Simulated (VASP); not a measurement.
# CdS (Hawleyite): X-ray absorption with a core hole

Wanted: the near-edge structure of CdS (Hawleyite). The cell has space group F-43m. The start is a cell from a database of measured crystal structures.

Program: VASP 6.6.1. Level of theory: r2SCAN; plane waves and PAW (Cd, Cd, S), in the first sound run; inputs show where later runs differ. Results are calculated unless marked as measured.

### Step 1. The starting structure

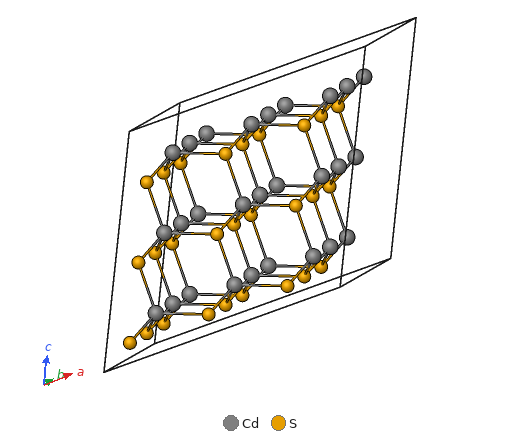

The cell as given, slightly off an axis (cadmium grey, sulfur orange).

The cell holds 54 atoms: 27 Cd and 27 S. Its edges and angles: a = 12.374 Å, b = 12.374 Å, c = 12.374 Å, α = 60.0°, β = 60.0°, γ = 60.0°. It derives from CdS (Hawleyite), repeated 3×3×3. Nearest the centre at fractional (0.000, 0.000, 0.000): Cd1 at 0.00 Å, S54 at 2.53 Å, S36 at 2.53 Å, S48 at 2.53 Å, S52 at 2.53 Å, Cd4 at 4.12 Å, Cd8 at 4.12 Å, Cd6 at 4.12 Å.

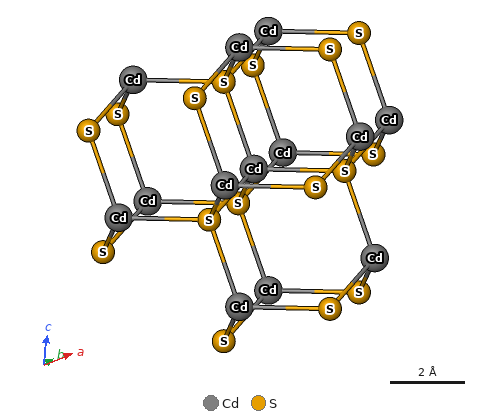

The atoms within 5 Å of the centre.

### Step 2. Supercell without a hole

The cell without a hole gives, with ICORELEVEL = 1, the Kohn-Sham core levels of the initial state. It is a supercell, which puts a hole 12.4 Å from its nearest image.

INCAR

```
SYSTEM = CdS
PREC = Accurate
ENCUT = 400
EDIFF = 1E-05
NELM = 100
ISMEAR = 0
SIGMA = 0.05
LREAL = Auto
ALGO = Normal
METAGGA = R2SCAN
LASPH = .TRUE.
NBANDS = 288
LWAVE = .FALSE.
LCHARG = .FALSE.
NCORE = 8
ICORELEVEL = 1
```

POSCAR

```
CdS
1.0
    0.0000000000      8.7495000000      8.7495000000
    8.7495000000      0.0000000000      8.7495000000
    8.7495000000      8.7495000000      0.0000000000
Cd Cd S
1 26 27
Direct
    0.0000000000      0.0000000000      0.0000000000
    0.0000000000      0.0000000000      0.3333333333
    0.0000000000      0.0000000000      0.6666666667
    0.0000000000      0.3333333333      0.0000000000
    0.0000000000      0.3333333333      0.3333333333
    0.0000000000      0.3333333333      0.6666666667
    0.0000000000      0.6666666667      0.0000000000
    0.0000000000      0.6666666667      0.3333333333
    0.0000000000      0.6666666667      0.6666666667
    0.3333333333      0.0000000000      0.0000000000
    0.3333333333      0.0000000000      0.3333333333
    0.3333333333      0.0000000000      0.6666666667
    0.3333333333      0.3333333333      0.0000000000
    0.3333333333      0.3333333333      0.3333333333
    0.3333333333      0.3333333333      0.6666666667
    0.3333333333      0.6666666667      0.0000000000
    0.3333333333      0.6666666667      0.3333333333
    0.3333333333      0.6666666667      0.6666666667
    0.6666666667      0.0000000000      0.0000000000
    0.6666666667      0.0000000000      0.3333333333
    0.6666666667      0.0000000000      0.6666666667
    0.6666666667      0.3333333333      0.0000000000
    0.6666666667      0.3333333333      0.3333333333
    0.6666666667      0.3333333333      0.6666666667
    0.6666666667      0.6666666667      0.0000000000
    0.6666666667      0.6666666667      0.3333333333
    0.6666666667      0.6666666667      0.6666666667
    0.2500000000      0.2500000000      0.2500000000
    0.2500000000      0.2500000000      0.5833333333
    0.2500000000      0.2500000000      0.9166666667
    0.2500000000      0.5833333333      0.2500000000
    0.2500000000      0.5833333333      0.5833333333
    0.2500000000      0.5833333333      0.9166666667
    0.2500000000      0.9166666667      0.2500000000
    0.2500000000      0.9166666667      0.5833333333
    0.2500000000      0.9166666667      0.9166666667
    0.5833333333      0.2500000000      0.2500000000
    0.5833333333      0.2500000000      0.5833333333
    0.5833333333      0.2500000000      0.9166666667
    0.5833333333      0.5833333333      0.2500000000
    0.5833333333      0.5833333333      0.5833333333
    0.5833333333      0.5833333333      0.9166666667
    0.5833333333      0.9166666667      0.2500000000
    0.5833333333      0.9166666667      0.5833333333
    0.5833333333      0.9166666667      0.9166666667
    0.9166666667      0.2500000000      0.2500000000
    0.9166666667      0.2500000000      0.5833333333
    0.9166666667      0.2500000000      0.9166666667
    0.9166666667      0.5833333333      0.2500000000
    0.9166666667      0.5833333333      0.5833333333
    0.9166666667      0.5833333333      0.9166666667
    0.9166666667      0.9166666667      0.2500000000
    0.9166666667      0.9166666667      0.5833333333
    0.9166666667      0.9166666667      0.9166666667
```

KPOINTS

```
Automatic mesh
0
Gamma
2 2 2
0 0 0
```

PAW data sets: Cd, Cd and S (PBE family, release 64).

On the command line:

```console
> mpirun -np 8 vasp_std
```

The log of the run:

```text
[banner, memory and clock lines left out]
running    8 mpi-ranks, on    1 nodes
 distrk:  each k-point on    8 cores,    1 groups
 distr:  one band on    8 cores,    1 groups

 POSCAR found type information on POSCAR CdCdS
 POSCAR found :  3 types and      54 ions
|                                                                             |
|           W    W    AA    RRRRR   N    N  II  N    N   GGGG   !!!           |
|           W    W   A  A   R    R  NN   N  II  NN   N  G    G  !!!           |
|           W    W  A    A  R    R  N N  N  II  N N  N  G       !!!           |
|           W WW W  AAAAAA  RRRRR   N  N N  II  N  N N  G  GGG   !            |
|           WW  WW  A    A  R   R   N   NN  II  N   NN  G    G                |
|           W    W  A    A  R    R  N    N  II  N    N   GGGG   !!!           |
|                                                                             |
|     For optimal performance we recommend to set                             |
|       NCORE = 2 up to number-of-cores-per-socket                            |
|     NCORE specifies how many cores store one orbital (NPAR=cpu/NCORE).      |
|     This setting can greatly improve the performance of VASP for DFT.       |
|     The default, NCORE=1 might be grossly inefficient on modern             |
|     multi-core architectures or massively parallel machines. Do your        |
|     Unfortunately you need to use the default for GW and RPA                |
|     calculations (for HF NCORE is supported but not extensively tested      |
|     yet).                                                                   |
|                                                                             |

|                                                                             |
|               ----> ADVICE to this user running VASP <----                  |
|                                                                             |
|     You enforced a specific xc type in the INCAR file but a different       |
|     [... a line on the potential file left out ...]
|     I HOPE YOU KNOW WHAT YOU ARE DOING!                                     |
|                                                                             |

 LDA part: xc-table for (None), standard interpolation
 POSCAR, INCAR and KPOINTS ok, starting setup
 FFT: planning ... GRIDC
 FFT: planning ... GRID_SOFT
 FFT: planning ... GRID
 WAVECAR not read
 entering main loop
       N       E                     dE             d eps       ncg     rms          rms(c)
DAV:   1     0.252070658059E+04    0.25207E+04   -0.20859E+05  1736   0.130E+03
DAV:   2    -0.694791316381E+03   -0.32155E+04   -0.31189E+04  1920   0.361E+02
DAV:   3    -0.936151908326E+03   -0.24136E+03   -0.23945E+03  1960   0.954E+01
DAV:   4    -0.941169147625E+03   -0.50172E+01   -0.49916E+01  1912   0.126E+01
DAV:   5    -0.941297323012E+03   -0.12818E+00   -0.12794E+00  1960   0.180E+00    0.409E+01
DAV:   6    -0.801420046223E+03    0.13988E+03   -0.10622E+02  1904   0.393E+01    0.469E+01
DAV:   7    -0.801116910385E+03    0.30314E+00   -0.94544E+00  1928   0.724E+00    0.390E+01
DAV:   8    -0.801477357080E+03   -0.36045E+00   -0.38911E+00  1792   0.712E+00    0.955E+00
DAV:   9    -0.801290853542E+03    0.18650E+00   -0.12136E+00  1896   0.214E+00    0.269E+00
DAV:  10    -0.801266976935E+03    0.23877E-01   -0.12049E-01  1840   0.758E-01    0.171E+00
DAV:  11    -0.801258517777E+03    0.84592E-02   -0.86414E-02  1960   0.103E+00    0.697E-01
DAV:  12    -0.801260078411E+03   -0.15606E-02   -0.99122E-03  1896   0.262E-01    0.234E-01
DAV:  13    -0.801260015740E+03    0.62671E-04   -0.41095E-04  1904   0.470E-02    0.121E-01
DAV:  14    -0.801260020730E+03   -0.49904E-05   -0.14358E-04  1896   0.295E-02    0.305E-02
DAV:  15    -0.801260027166E+03   -0.64360E-05   -0.22533E-05  1008   0.173E-02
   1 F= -.80126003E+03 E0= -.80126003E+03  d E =-.408928E-16
```

Wall time 8.6 min (8 MPI ranks of AMD EPYC 7R43, shared host); peak memory 3.2 GiB; 69 min of CPU time.

Lines that name or quote the potential files are left out of all logs, and their timing lines are given in words.

[end of part 1 of 3]

[Lines on the potential files, build, host, timing and source positions are cut from VASP's logs without a mark.]

[Logs are printed without paths, hosts, clocks, repeated set-up lines and the standing remarks that a program may print on its own settings, such as how far it seeks lower states.]

[Hosts, paths, dates, database ids (printed as entryN), source tags and the programs' standing remarks are cut or masked in the printed files.]
